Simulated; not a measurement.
Cu16O3: geometry relaxation (part 1 of 4)

Cu16O3 (slab, 19 atoms in the cell), computed with DFT PBE+D3(BJ), scalar-relativistic, plane waves, PAW, no spin polarisation.

The structure derives from an entry of the Crystallography Open Database. The input holds or restrains some coordinates. It belongs to a series of runs on one base structure; here: 1 O3 a cell, tilted, over a bridge Cu-Cu site. Figures and captions count atoms from 1; the log counts them from 0 in places.

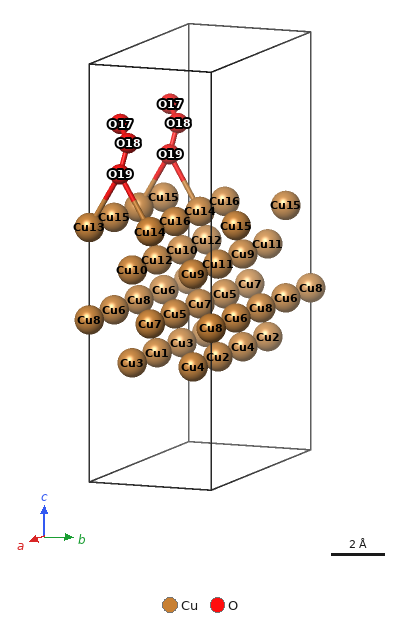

**Figure 1.** The structure as given in the input (ball-and-stick view of the 2 × 1 repeat of the cell, with the vacuum cut short, seen slightly off an axis; atoms are numbered from 1 in the order of the input). An atom can appear more than once, as a periodic image.

### The input
```yaml
crystal:
  lattice:
    - [5.0393684365, 0.0, 0.0]
    - [0.0, 5.0393684365, 0.0]
    - [0.0, 0.0, 25.0593573915]
  atoms:
    - { symbol: Cu, position: [0.25, 0.25, 0.319242025] }
    - { symbol: Cu, position: [0.25, 0.75, 0.319242025] }
    - { symbol: Cu, position: [0.75, 0.25, 0.319242025] }
    - { symbol: Cu, position: [0.75, 0.75, 0.319242025] }
    - { symbol: Cu, position: [0.5, 0.5, 0.3903406478] }
    - { symbol: Cu, position: [0.5, 0.0, 0.3903406478] }
    - { symbol: Cu, position: [0.0, 0.5, 0.3903406478] }
    - { symbol: Cu, position: [0.0, 0.0, 0.3903406478] }
    - { symbol: Cu, position: [0.75, 0.75, 0.4629430225] }
    - { symbol: Cu, position: [0.75, 0.25, 0.4629430225] }
    - { symbol: Cu, position: [0.25, 0.75, 0.4629430225] }
    - { symbol: Cu, position: [0.25, 0.25, 0.4629430225] }
    - { symbol: Cu, position: [0.0, 0.0, 0.5334752654] }
    - { symbol: Cu, position: [0.0, 0.5, 0.5334752654] }
    - { symbol: Cu, position: [0.5, 0.0, 0.5334752654] }
    - { symbol: Cu, position: [0.5, 0.5, 0.5334752654] }
    - { symbol: O, position: [-0.2685416802, 0.1446169147, 0.6872820825] }
    - { symbol: O, position: [-0.0684096487, 0.2896626261, 0.6654938143] }
    - { symbol: O, position: [0.0, 0.25, 0.6188725071] }
basis:
  ecutwfc: 420
kpoints:
  mp_grid: { grid: [4, 4, 1] }
hamiltonian:
  xc: pbe
  dispersion: d3bj
scf:
  occupations: { method: gaussian, width: 0.1 }
output:
  forces: true
  eigenvalues: true
  write_density: true
  write_potential: true
  elf: true
  volumetric_format: npy
relax:
  adjacent_minimum: "off"
  f_tol: 0.04
  max_steps: 100
  constraints: [{ sites: [0, 1, 2, 3, 4, 5, 6, 7] }]
efield:
  axis: 3
  dipole_correction: true
  ramp_width: 0.04
```

Machine: 8 threads of Intel Xeon (Granite Rapids), 32 GiB of memory available, shared host.

Command:
```bash
dft run input.yaml --threads 8 --pin off --max-ram 20480MiB --backend cpu --events-out ev --progress --plain --runs-dir out
```

### What the program printed
```
Engine: dft, x86_64-unknown-linux-gnu
Pseudopotentials: kind: paw
Pseudopotential: Cu, paw, valence charge 19, recommended cutoff 420 eV (normal), Cu.paw
Pseudopotential: O, paw, valence charge 6, recommended cutoff 420 eV (normal), O.paw
Functional definition: PBE
  parameter kappa = 0.804
  parameter beta = 0.06672455060314922
  exchange = pbe_x(kappa = kappa, mu = beta*pi^2/3)
  correlation = pbe_c(beta = beta)
Crystal: 19 atoms, lattice volume = 636.388 Å³
Basis set: ecut = 420 eV, 12471 PW (Γ), exchange–correlation on 72×72×360 points (8 copies of the dense FFT grid, shifted against one another)
Bands: 194, of which v1, the nominal top of the filled ones, is band 161 counted from 1 (160 counted from 0)
Symmetry: 1 space group operations
Space group: P1 (ITA 1), of the structure as read, at distance tolerance 8.6e-5 Å
k-points: 10 of 16 (time reversal used)
Non-local potential: Cu, projectors of the file, l = 0: 3, l = 1: 2, l = 2: 3, l = 3: 1
Non-local potential: O, projectors of the file, l = 0: 2, l = 1: 2, l = 2: 1
PAW form: soft (Blöchl's): semilocal exchange-correlation on the pseudo side does not see the compensation charge
PAW one-centre angular grid: Cu, 590 points (default); XC on 64 Gauss nodes
PAW one-centre angular grid: O, 110 points (default); XC on 64 Gauss nodes
Initial density: superposition of atomic densities (neutral atoms: chi_scale 0, normalization atom), corrected by the library's trained network
Initial wavefunctions: pseudopotential atomic-orbital guess
Functional: x = pbe(κ = 0.804, μ = 0.2195149727645171), c = pbe(β = 0.06672455060314922)
SCF iter   1: F=—  HF=-107698.708778 eV  |F-HF|=—  |Δ(HF+E_count)|=         —  Δρ=6.78e-3  dr2=6.06e-1  ethr=1.77e-3  p=-0.321 e·Å  D=-9.12e-2 V/Å  ΔV_dip=2.28 eV  dr2_dipole=6.55e-2  V_vac-E_F(+/−)=6.65/4.37 eV  ⟨swp⟩=9.8  Hψ=9507  notcnv=0  defer=146
efield: sawtooth ramp at fractional position 0.9833 (placed from the atoms, in the widest stretch of the axis that holds none; the zero of the levels goes with the place), width 0.0400; the density the first Hamiltonian is built on has a dipole p = -0.321 e·Å; the dipole correction subtracts the counter field D = -9.12e-2 V/Å, which shifts the + side's vacuum level by +2.28 eV against the − side's; the planar-averaged density in the ramp window peaks in size at 4.5e-5 e/Å³
preconditioner: auto → LDOS  [metal: Δε(μ)=0.090 eV  Ē_g=8.872 eV  σ=0.100 eV  W_gap=0.46  n_scr=138 (ndim 8)  ℏωp=20.5 eV  f_vac=0.620  D(μ)=8.66/eV (n_scr^D=40)  β→1.0]
SCF iter   2: F=—  HF=-107698.644389 eV  |F-HF|=—  |Δ(HF+E_count)|=   6.44e-2  Δρ=4.61e-3  dr2=1.43e-1  ethr=1.88e-4  p=-0.269 e·Å  D=-7.65e-2 V/Å  ΔV_dip=1.92 eV  dr2_dipole=7.23e-3  V_vac-E_F(+/−)=6.56/4.64 eV  ⟨swp⟩=2.0  Hψ=3260  notcnv=0  defer=242
SCF iter   3: F=—  HF=-107698.675465 eV  |F-HF|=—  |Δ(HF+E_count)|=   3.11e-2  Δρ=4.70e-3  dr2=9.44e-2  ethr=4.43e-5  p=-0.292 e·Å  D=-8.30e-2 V/Å  ΔV_dip=2.08 eV  dr2_dipole=4.66e-4  V_vac-E_F(+/−)=6.56/4.48 eV  ⟨swp⟩=2.0  Hψ=2734  notcnv=0  defer=242
SCF iter   4: F=—  HF=-107698.663335 eV  |F-HF|=—  |Δ(HF+E_count)|=   1.21e-2  Δρ=1.50e-3  dr2=1.88e-2  ethr=2.93e-5  p=-0.287 e·Å  D=-8.15e-2 V/Å  ΔV_dip=2.04 eV  dr2_dipole=1.49e-8  V_vac-E_F(+/−)=6.56/4.52 eV  ⟨swp⟩=2.0  Hψ=2548  notcnv=0  defer=242
SCF iter   5: F=—  HF=-107698.663716 eV  |F-HF|=—  |Δ(HF+E_count)|=   3.81e-4  Δρ=1.02e-3  dr2=6.71e-3  ethr=5.83e-6  p=-0.286 e·Å  D=-8.12e-2 V/Å  ΔV_dip=2.04 eV  dr2_dipole=2.37e-4  V_vac-E_F(+/−)=6.56/4.53 eV  ⟨swp⟩=2.0  Hψ=2768  notcnv=0  defer=209
SCF iter   6: F=—  HF=-107698.664012 eV  |F-HF|=—  |Δ(HF+E_count)|=   2.96e-4  Δρ=7.15e-4  dr2=2.39e-3  ethr=2.08e-6  p=-0.285 e·Å  D=-8.11e-2 V/Å  ΔV_dip=2.03 eV  dr2_dipole=1.33e-5  V_vac-E_F(+/−)=6.57/4.53 eV  ⟨swp⟩=1.7  Hψ=2434  notcnv=0  defer=202
SCF iter   7: F=—  HF=-107698.664936 eV  |F-HF|=—  |Δ(HF+E_count)|=   9.25e-4  Δρ=3.25e-4  dr2=5.20e-4  ethr=7.42e-7  p=-0.287 e·Å  D=-8.16e-2 V/Å  ΔV_dip=2.04 eV  dr2_dipole=1.63e-7  V_vac-E_F(+/−)=6.58/4.53 eV  ⟨swp⟩=2.0  Hψ=2693  notcnv=0  defer=196
SCF iter   8: F=—  HF=-107698.665076 eV  |F-HF|=—  |Δ(HF+E_count)|=   1.39e-4  Δρ=2.62e-4  dr2=3.61e-4  ethr=1.61e-7  p=-0.287 e·Å  D=-8.17e-2 V/Å  ΔV_dip=2.05 eV  dr2_dipole=9.56e-7  V_vac-E_F(+/−)=6.58/4.53 eV  ⟨swp⟩=2.1  Hψ=2715  notcnv=0  defer=195
SCF iter   9: F=—  HF=-107698.665116 eV  |F-HF|=—  |Δ(HF+E_count)|=   4.02e-5  Δρ=1.17e-4  dr2=7.42e-5  ethr=1.12e-7  p=-0.287 e·Å  D=-8.17e-2 V/Å  ΔV_dip=2.05 eV  dr2_dipole=4.16e-7  V_vac-E_F(+/−)=6.58/4.53 eV  ⟨swp⟩=2.0  Hψ=2585  notcnv=0  defer=195
SCF iter  10: F=-107698.665196 eV  HF=-107698.665168 eV  |F-HF|=2.76e-5  |Δ(HF+E_count)|=   5.26e-5  Δρ=6.36e-5  dr2=1.80e-5  ethr=1.24e-8  p=-0.287 e·Å  D=-8.17e-2 V/Å  ΔV_dip=2.05 eV  dr2_dipole=7.71e-7  V_vac-E_F(+/−)=6.58/4.53 eV  ⟨swp⟩=28.3  Hψ=24181  notcnv=0
SCF 1 converged in 10 iterations: F = -107698.665196 eV  dr2 = 1.80e-5
  greatest PAW one-centre occupation: 1.000 electrons in one spin orbital (limit 2), on the Cu atom at site 12 (counted from 0), in its partial waves of l = 0
relax step   1: F+E_penalty+E_count = -107698.66519594 eV  Δ(F+E_penalty+E_count) = +0.000e0 eV  max|allowed force component| = 4.264e0 eV/Å  Δτ_max = 0.0000 Å  (10 SCF iters, dr2 threshold 4.00e-5 eV, accepted)
Initial density: handed on by an earlier stage of this run
Initial wavefunctions: those handed on with the density
iter 1 solved again at ethr=7.05e-4 eV; its pass at ethr=3.10e-3 eV (dr2=2.27e0 eV) is discarded
SCF iter   1: F=—  HF=-107698.978161 eV  |F-HF|=—  |Δ(HF+E_count)|=         —  Δρ=1.99e-2  dr2=2.46e0  ethr=7.05e-4  p=-0.287 e·Å  D=-8.17e-2 V/Å  ΔV_dip=2.05 eV  dr2_dipole=8.07e-1  V_vac-E_F(+/−)=6.62/4.58 eV  ⟨swp⟩=1.7  Hψ=6292  notcnv=0  defer=257
efield: sawtooth ramp at fractional position 0.9833 (handed on by an earlier solve), width 0.0400; the density the first Hamiltonian is built on has a dipole p = -0.287 e·Å; the dipole correction subtracts the counter field D = -8.17e-2 V/Å, which shifts the + side's vacuum level by +2.05 eV against the − side's; the planar-averaged density in the ramp window peaks in size at 3.1e-5 e/Å³
eigensolver tolerance schedule calibrated: the retry pair's looser diagonalisation under-reported the residual by θ = 0.08 (0.12/decade); ethr = c·dr2/N_el runs at the constant in force after the calibration composes with the one it found (an armed cap, an earlier calibration), c = 6.7e-2
preconditioner: auto → LDOS  [metal: Δε(μ)=0.019 eV  Ē_g=8.884 eV  σ=0.100 eV  W_gap=0.11  n_scr=138 (ndim 8)  ℏωp=20.5 eV  f_vac=0.619  D(μ)=10.89/eV (n_scr^D=50)  β→1.0]
SCF iter   2: F=—  HF=-107698.879299 eV  |F-HF|=—  |Δ(HF+E_count)|=   9.89e-2  Δρ=4.92e-3  dr2=6.29e-2  ethr=5.09e-4  p=-0.284 e·Å  D=-8.07e-2 V/Å  ΔV_dip=2.02 eV  dr2_dipole=4.52e-5  V_vac-E_F(+/−)=6.55/4.53 eV  ⟨swp⟩=2.0  Hψ=2704  notcnv=0  defer=257
SCF iter   3: F=—  HF=-107698.943496 eV  |F-HF|=—  |Δ(HF+E_count)|=   6.42e-2  Δρ=3.28e-3  dr2=4.80e-2  ethr=1.30e-5  p=-0.282 e·Å  D=-8.01e-2 V/Å  ΔV_dip=2.01 eV  dr2_dipole=2.45e-3  V_vac-E_F(+/−)=6.54/4.53 eV  ⟨swp⟩=3.0  Hψ=4099  notcnv=0  defer=261
SCF iter   4: F=—  HF=-107698.942049 eV  |F-HF|=—  |Δ(HF+E_count)|=   1.45e-3  Δρ=2.11e-3  dr2=2.20e-2  ethr=9.91e-6  p=-0.282 e·Å  D=-8.03e-2 V/Å  ΔV_dip=2.01 eV  dr2_dipole=1.88e-3  V_vac-E_F(+/−)=6.54/4.53 eV  ⟨swp⟩=2.0  Hψ=2914  notcnv=0  defer=261
SCF iter   5: F=—  HF=-107698.939807 eV  |F-HF|=—  |Δ(HF+E_count)|=   2.24e-3  Δρ=1.16e-3  dr2=7.05e-3  ethr=4.54e-6  p=-0.283 e·Å  D=-8.04e-2 V/Å  ΔV_dip=2.01 eV  dr2_dipole=3.76e-4  V_vac-E_F(+/−)=6.55/4.53 eV  ⟨swp⟩=2.0  Hψ=2624  notcnv=0  defer=261
SCF iter   6: F=—  HF=-107698.941096 eV  |F-HF|=—  |Δ(HF+E_count)|=   1.29e-3  Δρ=1.15e-3  dr2=5.83e-3  ethr=1.46e-6  p=-0.283 e·Å  D=-8.04e-2 V/Å  ΔV_dip=2.01 eV  dr2_dipole=1.71e-4  V_vac-E_F(+/−)=6.54/4.53 eV  ⟨swp⟩=2.0  Hψ=2728  notcnv=0  defer=261
SCF iter   7: F=—  HF=-107698.940536 eV  |F-HF|=—  |Δ(HF+E_count)|=   5.60e-4  Δρ=5.14e-4  dr2=1.33e-3  ethr=1.21e-6  p=-0.283 e·Å  D=-8.04e-2 V/Å  ΔV_dip=2.01 eV  dr2_dipole=1.16e-4  V_vac-E_F(+/−)=6.55/4.53 eV  ⟨swp⟩=2.0  Hψ=2813  notcnv=0  defer=261
SCF iter   8: F=—  HF=-107698.941118 eV  |F-HF|=—  |Δ(HF+E_count)|=   5.82e-4  Δρ=3.24e-4  dr2=5.42e-4  ethr=2.75e-7  p=-0.283 e·Å  D=-8.04e-2 V/Å  ΔV_dip=2.01 eV  dr2_dipole=7.08e-5  V_vac-E_F(+/−)=6.54/4.53 eV  ⟨swp⟩=2.3  Hψ=2657  notcnv=0  defer=261
SCF iter   9: F=—  HF=-107698.941420 eV  |F-HF|=—  |Δ(HF+E_count)|=   3.02e-4  Δρ=1.84e-4  dr2=1.63e-4  ethr=1.12e-7  p=-0.282 e·Å  D=-8.03e-2 V/Å  ΔV_dip=2.01 eV  dr2_dipole=1.63e-5  V_vac-E_F(+/−)=6.54/4.53 eV  ⟨swp⟩=2.0  Hψ=2649  notcnv=0  defer=261
SCF iter  10: F=—  HF=-107698.941529 eV  |F-HF|=—  |Δ(HF+E_count)|=   1.09e-4  Δρ=8.95e-5  dr2=2.77e-5  ethr=3.37e-8  p=-0.282 e·Å  D=-8.03e-2 V/Å  ΔV_dip=2.01 eV  dr2_dipole=4.44e-7  V_vac-E_F(+/−)=6.54/4.53 eV  ⟨swp⟩=2.0  Hψ=2650  notcnv=0  defer=261
SCF iter  11: F=-107698.941564 eV  HF=-107698.941548 eV  |F-HF|=1.64e-5  |Δ(HF+E_count)|=   1.90e-5  Δρ=5.31e-5  dr2=1.20e-5  ethr=5.73e-9  p=-0.282 e·Å  D=-8.02e-2 V/Å  ΔV_dip=2.01 eV  dr2_dipole=8.15e-8  V_vac-E_F(+/−)=6.54/4.53 eV  ⟨swp⟩=23.4  Hψ=21648  notcnv=0
SCF 2 converged in 11 iterations: F = -107698.941564 eV  dr2 = 1.20e-5
[... from here on the iterations of each SCF are left out, up to the last one ...]
relax step   2: F+E_penalty+E_count = -107698.94156443 eV  Δ(F+E_penalty+E_count) = -2.764e-1 eV  max|allowed force component| = 2.328e0 eV/Å  Δτ_max = 0.1948 Å  (11 SCF iters, dr2 threshold 1.00e-4 eV, accepted)
[... from here on the SCF iterations and repeated set-up lines of each step are left out, up to the last step ...]
SCF 3 converged in 13 iterations: F = -107699.224517 eV  dr2 = 4.28e-6
relax step   3: F+E_penalty+E_count = -107699.22451700 eV  Δ(F+E_penalty+E_count) = -2.830e-1 eV  max|allowed force component| = 1.649e0 eV/Å  Δτ_max = 0.1944 Å  (13 SCF iters, dr2 threshold 1.00e-4 eV, accepted)
SCF 4 converged in 13 iterations: F = -107699.598335 eV  dr2 = 1.21e-5
relax step   4: F+E_penalty+E_count = -107699.59833508 eV  Δ(F+E_penalty+E_count) = -3.738e-1 eV  max|allowed force component| = 1.443e0 eV/Å  Δτ_max = 0.1941 Å  (13 SCF iters, dr2 threshold 1.00e-4 eV, accepted)
SCF 5 converged in 13 iterations: F = -107699.907623 eV  dr2 = 2.15e-5
relax step   5: F+E_penalty+E_count = -107699.90762270 eV  Δ(F+E_penalty+E_count) = -3.093e-1 eV  max|allowed force component| = 8.742e-1 eV/Å  Δτ_max = 0.1947 Å  (13 SCF iters, dr2 threshold 1.00e-4 eV, accepted)
SCF 6 converged in 13 iterations: F = -107700.113223 eV  dr2 = 1.65e-5
relax step   6: F+E_penalty+E_count = -107700.11322295 eV  Δ(F+E_penalty+E_count) = -2.056e-1 eV  max|allowed force component| = 7.176e-1 eV/Å  Δτ_max = 0.1915 Å  (13 SCF iters, dr2 threshold 1.00e-4 eV, accepted)
SCF 7 converged in 13 iterations: F = -107700.253631 eV  dr2 = 3.43e-6
relax step   7: F+E_penalty+E_count = -107700.25363106 eV  Δ(F+E_penalty+E_count) = -1.404e-1 eV  max|allowed force component| = 4.191e-1 eV/Å  Δτ_max = 0.1954 Å  (13 SCF iters, dr2 threshold 1.00e-4 eV, accepted)
SCF 8 converged in 12 iterations: F = -107700.370583 eV  dr2 = 1.44e-5
relax step   8: F+E_penalty+E_count = -107700.37058251 eV  Δ(F+E_penalty+E_count) = -1.170e-1 eV  max|allowed force component| = 5.069e-1 eV/Å  Δτ_max = 0.1950 Å  (12 SCF iters, dr2 threshold 5.99e-5 eV, accepted)
SCF 9 converged in 12 iterations: F = -107700.504769 eV  dr2 = 2.01e-5
relax step   9: F+E_penalty+E_count = -107700.50476931 eV  Δ(F+E_penalty+E_count) = -1.342e-1 eV  max|allowed force component| = 9.127e-1 eV/Å  Δτ_max = 0.2000 Å  (12 SCF iters, dr2 threshold 8.76e-5 eV, accepted)
SCF 10 converged in 14 iterations: F = -107700.661538 eV  dr2 = 4.68e-6
relax step  10: F+E_penalty+E_count = -107700.66153775 eV  Δ(F+E_penalty+E_count) = -1.568e-1 eV  max|allowed force component| = 1.240e0 eV/Å  Δτ_max = 0.1953 Å  (14 SCF iters, dr2 threshold 1.00e-4 eV, accepted)
SCF 11 converged in 15 iterations: F = -107700.822054 eV  dr2 = 2.94e-6
relax step  11: F+E_penalty+E_count = -107700.82205396 eV  Δ(F+E_penalty+E_count) = -1.605e-1 eV  max|allowed force component| = 1.302e0 eV/Å  Δτ_max = 0.1951 Å  (15 SCF iters, dr2 threshold 1.00e-4 eV, accepted)
SCF 12 converged in 14 iterations: F = -107701.091546 eV  dr2 = 3.49e-6
relax step  12: F+E_penalty+E_count = -107701.09154568 eV  Δ(F+E_penalty+E_count) = -2.695e-1 eV  max|allowed force component| = 9.342e-1 eV/Å  Δτ_max = 0.1949 Å  (14 SCF iters, dr2 threshold 1.00e-4 eV, accepted)
SCF 13 converged in 13 iterations: F = -107701.345114 eV  dr2 = 1.21e-5
relax step  13: F+E_penalty+E_count = -107701.34511402 eV  Δ(F+E_penalty+E_count) = -2.536e-1 eV  max|allowed force component| = 9.365e-1 eV/Å  Δτ_max = 0.1948 Å  (13 SCF iters, dr2 threshold 1.00e-4 eV, accepted)
SCF 14 converged in 12 iterations: F = -107701.521925 eV  dr2 = 5.91e-5
relax step  14: F+E_penalty+E_count = -107701.52192509 eV  Δ(F+E_penalty+E_count) = -1.768e-1 eV  max|allowed force component| = 1.625e0 eV/Å  Δτ_max = 0.1953 Å  (12 SCF iters, dr2 threshold 1.00e-4 eV, accepted)
SCF 15 converged in 11 iterations: F = -107701.675749 eV  dr2 = 3.26e-5
relax step  15: F+E_penalty+E_count = -107701.67574907 eV  Δ(F+E_penalty+E_count) = -1.538e-1 eV  max|allowed force component| = 1.343e0 eV/Å  Δτ_max = 0.2000 Å  (11 SCF iters, dr2 threshold 1.00e-4 eV, accepted)
SCF 16 converged in 12 iterations: F = -107701.821476 eV  dr2 = 6.19e-5
relax step  16: F+E_penalty+E_count = -107701.82147555 eV  Δ(F+E_penalty+E_count) = -1.457e-1 eV  max|allowed force component| = 6.390e-1 eV/Å  Δτ_max = 0.1949 Å  (12 SCF iters, dr2 threshold 1.00e-4 eV, accepted)
SCF 17 converged in 11 iterations: F = -107701.955602 eV  dr2 = 1.71e-5
relax step  17: F+E_penalty+E_count = -107701.95560229 eV  Δ(F+E_penalty+E_count) = -1.341e-1 eV  max|allowed force component| = 5.921e-1 eV/Å  Δτ_max = 0.2000 Å  (11 SCF iters, dr2 threshold 9.25e-5 eV, accepted)
SCF 18 converged in 11 iterations: F = -107702.019811 eV  dr2 = 2.24e-5
relax step  18: F+E_penalty+E_count = -107702.01981122 eV  Δ(F+E_penalty+E_count) = -6.421e-2 eV  max|allowed force component| = 6.854e-2 eV/Å  Δτ_max = 0.1759 Å  (11 SCF iters, dr2 threshold 7.94e-5 eV, accepted)
```

The PBE+D3(BJ) relaxation behind this (19 atoms in its input) took 4.6 min of wall time on 8 threads of Intel Xeon 6975P-C (Granite Rapids). The machine was shared with other jobs. The program was a development build.
